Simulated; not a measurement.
## Single-point calculation of InRh

System: InRh (Pm-3m, 2 atoms in the cell).
Method: DFT, RPBE, paw_fr, spin-orbit coupling.

The structure derives from an entry of the Crystallography Open Database. Figures and captions count atoms from 1; the log counts them from 0 in places.

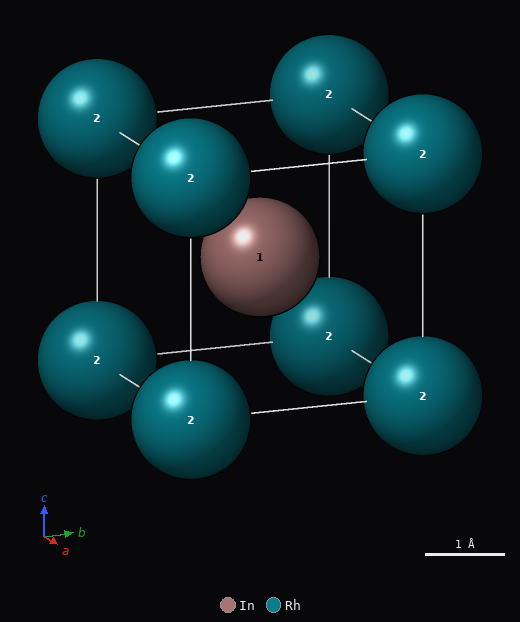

Fig. 1: The structure as given in the input (spheres-only view of the cell of the calculation, seen slightly off an axis; atoms are numbered from 1 in the order of the input). An atom can appear more than once, as a periodic image.

The input:
```yaml
crystal:
  lattice:
    - [3.1960008636, 0.0, 0.0]
    - [0.0, 3.1960008636, 0.0]
    - [0.0, 0.0, 3.1960008636]
  atoms:
    - { symbol: In, position: [0.5, 0.5, 0.5] }
    - { symbol: Rh, position: [0.0, 0.0, 0.0] }
basis:
  ecutwfc: 500
  ecutrho_ratio: 4
kpoints:
  mp_grid: { grid: [10, 10, 10] }
hamiltonian:
  xc: rpbe
  pseudopotentials: { kind: paw_fr }
scf:
  occupations: { method: fermi_dirac, width: 0.1 }
output:
  forces: true
  stress: true
magnetization:
  noncollinear: true
  spin_orbit: true
```

Hardware: 4 threads of Arm Neoverse V2, 24 GiB of memory available, shared host.

Launch command:
```bash
dft run input.yaml --threads 4 --pin off --max-ram 9216MiB --backend cpu --events-out ev --progress --plain --runs-dir out
```

What the program printed:
```
Engine: dft, aarch64-unknown-linux-gnu
Pseudopotentials: kind: paw_fr
Pseudopotential: In, paw_fr, valence charge 13, recommended cutoff 420 eV (normal), In.paw#standard-fr
Pseudopotential: Rh, paw_fr, valence charge 17, recommended cutoff 420 eV (normal), Rh.paw#standard-fr
Functional definition: RPBE
  parameter kappa = 0.804
  parameter beta = 0.06672455060314922
  exchange = rpbe_x(kappa = kappa, mu = beta*pi^2/3)
  correlation = pbe_c(beta = beta)
non-collinear run that drives no moment, with spin-orbit: no starting moment large enough to seed its density (crystal.atoms[].spin), no starting occupations that ask for one, no magnetisation constraint and no magnetic field, so the semilocal B_xc is pinned to zero
Crystal: 2 atoms, lattice volume = 32.645 Å³
Basis set: ecut = 500 eV, 799 PW (Γ), exchange–correlation on 48×48×48 points (8 copies of the dense FFT grid, shifted against one another)
Bands: 38, of which v1, the nominal top of the filled ones, is band 30 counted from 1 (29 counted from 0)
Symmetry: 48 space group operations + 48 with time reversal
Magnetic group: BNS 221.93 (UNI 1595), of the structure as read, at distance tolerance 3.2e-5 Å
k-points: 56 of 1000
Projection manifold: j_resolved (fully-relativistic pseudo-atomic orbitals)
Non-local potential: In, projectors of the file, l = 0: 2, l = 1: 4, l = 2: 4, l = 3: 4
Non-local potential: Rh, projectors of the file, l = 0: 3, l = 1: 4, l = 2: 4, l = 3: 2
PAW form: soft (Blöchl's): semilocal exchange-correlation on the pseudo side does not see the compensation charge
PAW frozen core: In, regenerated for the run's functional, and the local potential with it (the file was generated under x = pbe(κ = 0.804, μ = 0.2195149727645171), c = pbe(β = 0.06672455060314922))
PAW frozen core: Rh, regenerated for the run's functional, and the local potential with it (the file was generated under x = pbe(κ = 0.804, μ = 0.2195149727645171), c = pbe(β = 0.06672455060314922))
PAW one-centre angular grid: In, 590 points (default); XC on 64 Gauss nodes
PAW one-centre angular grid: Rh, 590 points (default); XC on 96 Gauss nodes
Initial density: superposition of atomic densities (chi_scale 0.1, normalization cell, long waves kept (reshape's long-wave potential 0.00 eV rms))
Initial wavefunctions: pseudopotential atomic-orbital guess
Functional: x = rpbe, c = pbe(β = 0.06672455060314922)
SCF iter   1: F=—  HF=-12021.775188 eV  |F-HF|=—  |Δ(HF+E_count)|=         —  Δρ=1.02e-1  dr2=3.80e0  dr2_m=0.00e0 (ungated)  ethr=3.10e-3  |M|=0.00e0 ∫|m|=0.00e0 μB  |m|>n=0.0e0 m-floor=0.0e0 τ_xc=0.0e0  β_m=0.30  ⟨swp⟩=7.6  Hψ=5216  notcnv=0  defer=18
preconditioner: auto → none  [metal: Δε(μ)=0.055 eV  Ē_g=13.826 eV  σ=0.100 eV  W_gap=0.14  n_scr=6 (ndim 8)  ℏωp=30.5 eV  f_vac=0.000  D(μ)=0.94/eV (n_scr^D=6)  sad-step TF]
SCF iter   2: F=—  HF=-12021.180468 eV  |F-HF|=—  |Δ(HF+E_count)|=   5.95e-1  Δρ=4.61e-2  dr2=6.94e-1  dr2_m=0.00e0 (ungated)  ethr=3.10e-3  |M|=0.00e0 ∫|m|=0.00e0 μB  |m|>n=0.0e0 m-floor=0.0e0 τ_xc=0.0e0  β_m=0.41  ⟨swp⟩=2.0  Hψ=1664  notcnv=0  defer=90
SCF iter   3: F=—  HF=-12021.062408 eV  |F-HF|=—  |Δ(HF+E_count)|=   1.18e-1  Δρ=1.23e-2  dr2=1.94e-2  dr2_m=0.00e0 (ungated)  ethr=2.31e-3  |M|=0.00e0 ∫|m|=0.00e0 μB  |m|>n=0.0e0 m-floor=0.0e0 τ_xc=0.0e0  β_m=0.68  ⟨swp⟩=2.0  Hψ=1438  notcnv=0  defer=90
SCF iter   4: F=—  HF=-12021.075469 eV  |F-HF|=—  |Δ(HF+E_count)|=   1.31e-2  Δρ=3.36e-3  dr2=6.02e-3  dr2_m=0.00e0 (ungated)  ethr=6.48e-5  |M|=0.00e0 ∫|m|=0.00e0 μB  |m|>n=0.0e0 m-floor=0.0e0 τ_xc=0.0e0  β_m=0.57  ⟨swp⟩=2.8  Hψ=2050  notcnv=0  defer=90
SCF iter   5: F=—  HF=-12021.073988 eV  |F-HF|=—  |Δ(HF+E_count)|=   1.48e-3  Δρ=4.05e-4  dr2=3.75e-5  dr2_m=0.00e0 (ungated)  ethr=2.01e-5  |M|=0.00e0 ∫|m|=0.00e0 μB  |m|>n=0.0e0 m-floor=0.0e0 τ_xc=0.0e0  β_m=0.69  ⟨swp⟩=2.2  Hψ=1539  notcnv=0  defer=90
SCF iter   6: F=—  HF=-12021.073978 eV  |F-HF|=—  |Δ(HF+E_count)|=   1.02e-5  Δρ=8.50e-5  dr2=4.87e-7  dr2_m=0.00e0 (ungated)  ethr=1.25e-7  |M|=0.00e0 ∫|m|=0.00e0 μB  |m|>n=0.0e0 m-floor=0.0e0 τ_xc=0.0e0  β_m=0.75  ⟨swp⟩=2.9  Hψ=1959  notcnv=0  defer=90
SCF iter   7: F=—  HF=-12021.073977 eV  |F-HF|=—  |Δ(HF+E_count)|=   2.62e-7  Δρ=1.95e-5  dr2=1.23e-7  dr2_m=0.00e0 (ungated)  ethr=3.33e-10  |M|=0.00e0 ∫|m|=0.00e0 μB  |m|>n=0.0e0 m-floor=0.0e0 τ_xc=0.0e0  β_m=0.76  ⟨swp⟩=4.1  Hψ=3853  notcnv=0
SCF iter   8: F=-12021.073977 eV  HF=-12021.073977 eV  |F-HF|=6.82e-9  |Δ(HF+E_count)|=   1.61e-8  Δρ=5.37e-6  dr2=9.98e-9  dr2_m=0.00e0 (ungated)  ethr=3.33e-10  |M|=0.00e0 ∫|m|=0.00e0 μB  |m|>n=0.0e0 m-floor=0.0e0 τ_xc=0.0e0  ⟨swp⟩=4.0  Hψ=3244  notcnv=0
SCF 1 converged in 8 iterations: F = -12021.073977 eV  dr2 = 9.98e-9
  greatest PAW one-centre occupation: 1.000 electrons in one spin orbital (limit 2), on the Rh atom at site 1 (counted from 0), in its partial waves of l = 0
SCF converged after 8 iterations
Magnetization: |M| = 0.0000 μB,  M = (+0.0000, +0.0000, +0.0000) μB
Absolute magnetization: 0.0000 μB (∫|m|)
  site 0: m = (+0.0000, +0.0000, +0.0000) μB, |m| = 0.0000 μB  (R = 1.14 Å)
  site 1: m = (+0.0000, +0.0000, +0.0000) μB, |m| = 0.0000 μB  (R = 1.14 Å)
Free energy (F): -12021.073977 eV
Harris-Foulkes:  -12021.073977 eV  (|F-HF|=6.82e-9)
Internal energy: -12021.038907 eV  (E = F + TS)
E sigma→0 (E₀):  -12021.056442 eV
Entropy (-TS):   -0.035071 eV (-17.535 meV/atom)
Fermi energy:    18.346499 eV
--- Per-component energies (eV) ---
  E_band       = -70.562029
  E_kinetic    = 823.472628
  E_local      = -2617.699041  (includes V_loc(G=0)·N_el)
  E_nonlocal   = 723.193867
  E_hartree    = 979.581016
  E_xc         = -439.254633
  E_vxc        = -379.428129  (∫ρ·V_xc dr)
  E_paw        = -7764.371239  (= ΣΔE_a)
  E_vpaw       = -579.268873  (= ΣTr[D̂ρ^β])
  E_aug_tail   = 0.000667  (compensation charges beyond the density's cutoff)
  E_ewald      = -3725.925157
  E_core_change = -0.037013  (= ΣΔE_core)
  E_smearing   = -0.035071  (= −TS)
  E_closure    = -0.000000  (closes the sum)
  Σ components = -12021.073977   (vs F -12021.073977, Δ=0.00e0)
--- Forces (eV/Å), atoms counted from 1 ---
  atom   1  In     0.00000000     0.00000000     0.00000000
  atom   2  Rh    -0.00000000     0.00000000    -0.00000000
  max |Σ_I F_I| component: 3.52e-29 eV/Å
--- Stress (GPa, compression-positive) ---
       10.193310       0.000000      -0.000000
       -0.000000      10.193310      -0.000000
        0.000000       0.000000      10.193310
  P = ⅓ Tr σ = 10.1933 GPa (101.933 kbar)
```

Summary:

```json
{"quantity": "outcome", "value": "converged"}
{"quantity": "space group (tolerance 0.01 Å)", "value": "Pm-3m (221)"}
{"quantity": "electrons treated", "value": "30"}
{"quantity": "free energy", "value": "−12021.0740 eV"}
{"quantity": "Fermi energy", "value": "18.346 eV"}
{"quantity": "net moment of the cell", "value": "0.00 μB"}
{"quantity": "integrated absolute moment", "value": "0.00 μB"}
{"quantity": "pressure", "value": "10.19 GPa"}
{"quantity": "largest force (length of the vector)", "value": "under 0.001 eV/Å"}
{"quantity": "wall time", "value": "4.1 s (CPU time 13 s)"}
{"quantity": "peak memory", "value": "0.56 GiB"}
```

Notes:

Settings chosen away from the usual ones: scf.occupations.method = "fermi_dirac", scf.occupations.width = 0.1, hamiltonian.pseudopotentials = {"kind": "paw_fr"}, magnetization = {"noncollinear": true, "spin_orbit": true}, hamiltonian.xc = "rpbe". The cell is under a pressure of 10.2 GPa at this level, so it is not at its equilibrium volume.
